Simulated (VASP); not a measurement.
**Na2SO4: NMR shieldings**

Aim: NMR shielding tensors and field gradients of Na2SO4. The cell has space group Cmcm. The start is a cell from a database of measured crystal structures.

Method: LDA; plane waves and PAW (S, Na_pv, O), in the first sound run; inputs show where later runs differ, in VASP 6.6.1.

The database entry behind the starting cell is an old determination (1940), so it need not match the best structure at ambient conditions.

**1. Set-up**

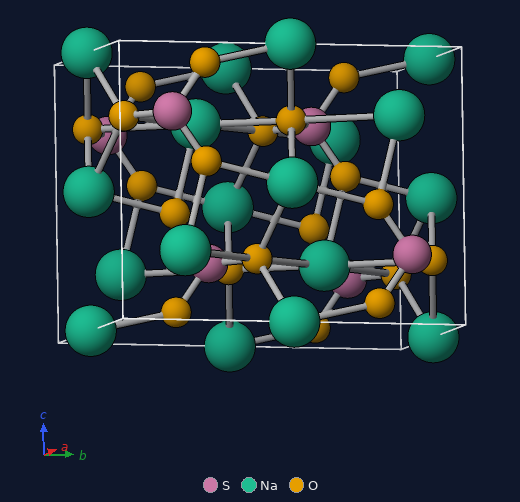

The starting structure, seen from a free direction (sulfur pink, sodium teal, oxygen orange). This picture shows the conventional cell, with its axes. Some periodic images of atoms are drawn too.

**2. Ground state**

Linear response needs an insulator, so the gap is checked first.

Contents of INCAR:

```
SYSTEM = Na2SO4
PREC = Accurate
ENCUT = 520
EDIFF = 1E-07
NELM = 100
ISMEAR = 0
SIGMA = 0.01
LREAL = .FALSE.
ALGO = Normal
GGA = CA
NBANDS = 58
LORBIT = 11
LWAVE = .FALSE.
LCHARG = .FALSE.
KPAR = 4
NCORE = 2
```

Contents of POSCAR:

```
Na2SO4
1.0
    2.7950000000     -4.4650000000      0.0000000000
    2.7950000000      4.4650000000      0.0000000000
    0.0000000000      0.0000000000      6.9800000000
S Na O
2 4 8
Direct
    0.8470000000      0.1530000000      0.7500000000
    0.1530000000      0.8470000000      0.2500000000
    0.5000000000      0.5000000000      0.5000000000
    0.5000000000      0.5000000000      0.0000000000
    0.1850000000      0.8150000000      0.7500000000
    0.8150000000      0.1850000000      0.2500000000
    0.2500000000      0.7500000000      0.4280000000
    0.7500000000      0.2500000000      0.9280000000
    0.7500000000      0.2500000000      0.5720000000
    0.2500000000      0.7500000000      0.0720000000
    0.2730000000      0.1670000000      0.2500000000
    0.7270000000      0.8330000000      0.7500000000
    0.1670000000      0.2730000000      0.7500000000
    0.8330000000      0.7270000000      0.2500000000
```

Contents of KPOINTS:

```
Automatic mesh
0
Gamma
4 4 3
0 0 0
```

PAW data sets: S, Na_pv and O (PBE family, release 64).

The run is started by

```bash
mpirun -np 8 vasp_std
```

What it wrote:

```text
[banner, memory and clock lines left out]
running    8 mpi-ranks, on    1 nodes
 distrk:  each k-point on    2 cores,    4 groups
 distr:  one band on    2 cores,    1 groups

 POSCAR found type information on POSCAR S NaO
 POSCAR found :  3 types and      14 ions
|                                                                             |
|               ----> ADVICE to this user running VASP <----                  |
|                                                                             |
|     You enforced a specific xc type in the INCAR file but a different       |
|     [... a line on the potential file left out ...]
|     I HOPE YOU KNOW WHAT YOU ARE DOING!                                     |
|                                                                             |

 LDA part: xc-table for (Slater(with rela. corr.)+CA(PZ))
 , standard interpolation
 POSCAR, INCAR and KPOINTS ok, starting setup
 FFT: planning ... GRIDC
 FFT: planning ... GRID_SOFT
 FFT: planning ... GRID
 WAVECAR not read
 entering main loop
       N       E                     dE             d eps       ncg     rms          rms(c)
DAV:   1     0.113497651904E+04    0.11350E+04   -0.43545E+04  1624   0.174E+03
DAV:   2     0.766406826011E+02   -0.10583E+04   -0.99939E+03  1808   0.487E+02
DAV:   3    -0.884447109238E+02   -0.16509E+03   -0.16208E+03  1764   0.200E+02
DAV:   4    -0.974604515477E+02   -0.90157E+01   -0.88913E+01  2102   0.497E+01
DAV:   5    -0.977321266210E+02   -0.27168E+00   -0.27003E+00  2064   0.873E+00    0.528E+01
DAV:   6    -0.866453076270E+02    0.11087E+02   -0.34415E+01  2406   0.372E+01    0.210E+01
DAV:   7    -0.869124950214E+02   -0.26719E+00   -0.52219E+00  2054   0.960E+00    0.125E+01
DAV:   8    -0.868286626967E+02    0.83832E-01   -0.32089E-01  2168   0.311E+00    0.216E+00
DAV:   9    -0.868189960829E+02    0.96666E-02   -0.55986E-02  1958   0.121E+00    0.126E+00
DAV:  10    -0.868186151055E+02    0.38098E-03   -0.33149E-03  2000   0.324E-01    0.308E-01
DAV:  11    -0.868184518299E+02    0.16328E-03   -0.95600E-04  2158   0.155E-01    0.552E-02
DAV:  12    -0.868184553737E+02   -0.35439E-05   -0.75108E-05  2136   0.567E-02    0.401E-02
DAV:  13    -0.868184557779E+02   -0.40412E-06   -0.44368E-06  2070   0.128E-02    0.269E-02
DAV:  14    -0.868184553317E+02    0.44614E-06   -0.26288E-06  2200   0.930E-03    0.318E-03
DAV:  15    -0.868184552724E+02    0.59361E-07   -0.31714E-07  1648   0.467E-03
   1 F= -.86818455E+02 E0= -.86818455E+02  d E =-.727810E-42
```

It took 44 s on 8 MPI ranks of AMD EPYC 7R43, shared host; peak memory 1.5 GiB.

The logs omit lines about the potential files and the build; timing stands in the text.

OUTCAR, selected parts (step 2):

```text
ion  position               nearest neighbor table
   1  0.847  0.153  0.750-   8 1.51   9 1.51  12 1.52  13 1.52
   2  0.153  0.847  0.250-   7 1.51  10 1.51  11 1.52  14 1.52
   3  0.500  0.500  0.500-   7 2.29   9 2.29
   4  0.500  0.500  0.000-   8 2.29  10 2.29
   5  0.185  0.815  0.750-   7 2.32  10 2.32
   6  0.815  0.185  0.250-   8 2.32   9 2.32
   7  0.250  0.750  0.428-   2 1.51   3 2.29   5 2.32
   8  0.750  0.250  0.928-   1 1.51   4 2.29   6 2.32
   9  0.750  0.250  0.572-   1 1.51   3 2.29   6 2.32
  10  0.250  0.750  0.072-   2 1.51   4 2.29   5 2.32
  11  0.273  0.167  0.250-   2 1.52
  12  0.727  0.833  0.750-   1 1.52
  13  0.167  0.273  0.750-   1 1.52
  14  0.833  0.727  0.250-   2 1.52

  LATTYP: Found a base centered orthorhombic cell.
 ALAT       =     5.5900000000
 B/A-ratio  =     1.5974955277
 C/A-ratio  =     1.2486583184

 Subroutine GETGRP returns: Found  8 space group operations
 (whereof  4 operations were pure point group operations)

The static configuration has the point symmetry C_2h.
 The point group associated with its full space group is D_2h.

 Found     14 irreducible k-points:

   k-points           NKPTS =     14   k-points in BZ     NKDIM =     14   number of bands    NBANDS=     58

   dimension x,y,z NGX =    40 NGY =   40 NGZ =   54
   dimension x,y,z NGXF=    80 NGYF=   80 NGZF=  108

   ENCUT  =  520.0 eV  38.22 Ry    6.18 a.u.   9.79  9.79 12.98*2*pi/ulx,y,z

   NELECT =      88.0000    total number of electrons

 k-points in reciprocal lattice and weights: Automatic mesh
   0.00000000  0.00000000  0.00000000       0.021
   0.25000000  0.00000000  0.00000000       0.083
   0.50000000  0.00000000  0.00000000       0.042
   0.25000000  0.25000000  0.00000000       0.042
   0.50000000  0.25000000  0.00000000       0.083
  -0.25000000  0.25000000  0.00000000       0.042
   0.50000000  0.50000000  0.00000000       0.021
   0.00000000  0.00000000  0.33333333       0.042
   0.25000000  0.00000000  0.33333333       0.167
[...]
-0.25000000  0.25000000  0.33333333       0.083
   0.50000000  0.50000000  0.33333333       0.042

 average (electrostatic) potential at core
       1 -93.6757       2 -93.6757       3 -45.0027       4 -45.0027       5 -45.6048
       6 -45.6048       7 -72.9467       8 -72.9467       9 -72.9467      10 -72.9467
      11 -73.0987      12 -73.0987      13 -73.0987      14 -73.0987

 E-fermi :   0.6058

 k-point     1 :       0.0000    0.0000    0.0000
  band No.  band energies     occupation
    ...
     40      -0.0506      2.00000
     41      -0.0189      2.00000
     42       0.1991      2.00000
     43       0.2702      2.00000
     44       0.3071      2.00000
     45       5.2369      0.00000
     46       7.8656      0.00000
     47       8.0264      0.00000
     48       8.3346      0.00000
     49       8.9978      0.00000
    ...

 k-point     2 :       0.2500    0.0000    0.0000
  band No.  band energies     occupation
    ...
     40      -0.0310      2.00000
     41       0.0045      2.00000
     42       0.0702      2.00000
     43       0.0884      2.00000
     44       0.2870      2.00000
     45       5.9330      0.00000
     46       7.9580      0.00000
     47       8.2495      0.00000
     48       8.5019      0.00000
     49       8.8501      0.00000
    ...

 k-point     3 :       0.5000    0.0000    0.0000
  band No.  band energies     occupation
    ...
     40      -0.2102      2.00000
     41      -0.0582      2.00000
     42       0.1045      2.00000
     43       0.1879      2.00000
     44       0.1913      2.00000
     45       6.9207      0.00000
     46       7.7173      0.00000
     47       8.1410      0.00000
     48       8.6762      0.00000
     49       8.9789      0.00000
    ...

  Total       -6.7379587     -8.5071949    -11.0400812      0.0000000     -0.0000000      0.0000000
  in kB      -61.9655392    -78.2362944   -101.5299459      0.0000000     -0.0000000      0.0000000
  external PRESSURE =     -80.5772599 kB  Pullay stress =       0.0000000 kB

  energy-cutoff  :      520.00
  volume of cell :      174.22
      direct lattice vectors                 reciprocal lattice vectors
     2.795000000 -4.465000000  0.000000000     0.178890877 -0.111982083  0.000000000
     2.795000000  4.465000000  0.000000000     0.178890877  0.111982083  0.000000000
     0.000000000  0.000000000  6.980000000     0.000000000  0.000000000  0.143266476

 POSITION                                       TOTAL-FORCE (eV/Angst)
 -----------------------------------------------------------------------------------
      2.79500     -3.09871      5.23500         0.000000      0.407622      0.000000
      2.79500      3.09871      1.74500         0.000000     -0.407622      0.000000
      2.79500      0.00000      3.49000        -0.000000      0.000000      0.000000
      2.79500      0.00000      0.00000         0.000000      0.000000      0.000000
      2.79500      2.81295      5.23500         0.000000     -0.007784      0.000000
      2.79500     -2.81295      1.74500         0.000000      0.007784      0.000000
      2.79500      2.23250      2.98744         0.000000      1.004169     -1.636118
      2.79500     -2.23250      6.47744         0.000000     -1.004169     -1.636118
      2.79500     -2.23250      3.99256         0.000000     -1.004169      1.636118
      2.79500      2.23250      0.50256         0.000000      1.004169      1.636118
      1.22980     -0.47329      1.74500        -0.988548     -0.739995      0.000000
      4.36020      0.47329      5.23500         0.988548      0.739995     -0.000000
      1.22980      0.47329      5.23500        -0.988548      0.739995      0.000000
      4.36020     -0.47329      1.74500         0.988548     -0.739995     -0.000000
 -----------------------------------------------------------------------------------
    total drift:                                0.000000     -0.000000     -0.000000

  FREE ENERGIE OF THE ION-ELECTRON SYSTEM (eV)
  ---------------------------------------------------
  free  energy   TOTEN  =       -86.8184552724 eV

  energy  without entropy=      -86.8184552724  energy(sigma->0) =      -86.81845527

 total charge
# of ion       s       p       d       tot
------------------------------------------
    1        1.216   2.199   0.000   3.416
    2        1.216   2.199   0.000   3.416
    3        0.049   5.993   0.000   6.042
    4        0.049   5.993   0.000   6.042
    5        0.042   5.983   0.000   6.025
    6        0.042   5.983   0.000   6.025
    7        1.566   3.522   0.000   5.088
    8        1.566   3.522   0.000   5.088
    9        1.566   3.522   0.000   5.088
   10        1.566   3.522   0.000   5.088
   11        1.563   3.527   0.000   5.090
   12        1.563   3.527   0.000   5.090
   13        1.563   3.527   0.000   5.090
   14        1.563   3.527   0.000   5.090
--------------------------------------------------
tot         15.131  56.545   0.000  71.676

[... 3 further parts left out ...]
```

The gap is read on the k-mesh alone, so it is an upper bound where the band edges lie off the mesh. The PAW data sets were made with PBE, though LDA sets exist; this is a small mismatch.

A gap read on the k-mesh alone can miss the band edges.

This step gave:

- free energy (TOTEN): -86.8185 eV
- Fermi energy: 0.6058 eV
- pressure: -8.058 GPa
- gap on the k-mesh: 4.725 eV
- least direct gap on the k-mesh: 4.930 eV

The cell has a gap of 4.72 eV on this mesh and a pressure of -8.1 GPa, which holds the misfit of the given cell and coordinates with this functional, and any error of cutoff, mesh and data sets. Forces of up to 1.9 eV/Å remain in these settings, which points to faulty coordinates in the entry.

(Continued in part 2 of 3.)

[Lines on the potential files, build, host, timing and source positions are cut from VASP's logs without a mark.]

[Logs are printed without paths, hosts, clocks, repeated set-up lines and the standing remarks that a program may print on its own settings, such as how far it seeks lower states.]

[Hosts, paths, dates, database ids (printed as entryN), source tags and the programs' standing remarks are cut or masked in the printed files.]
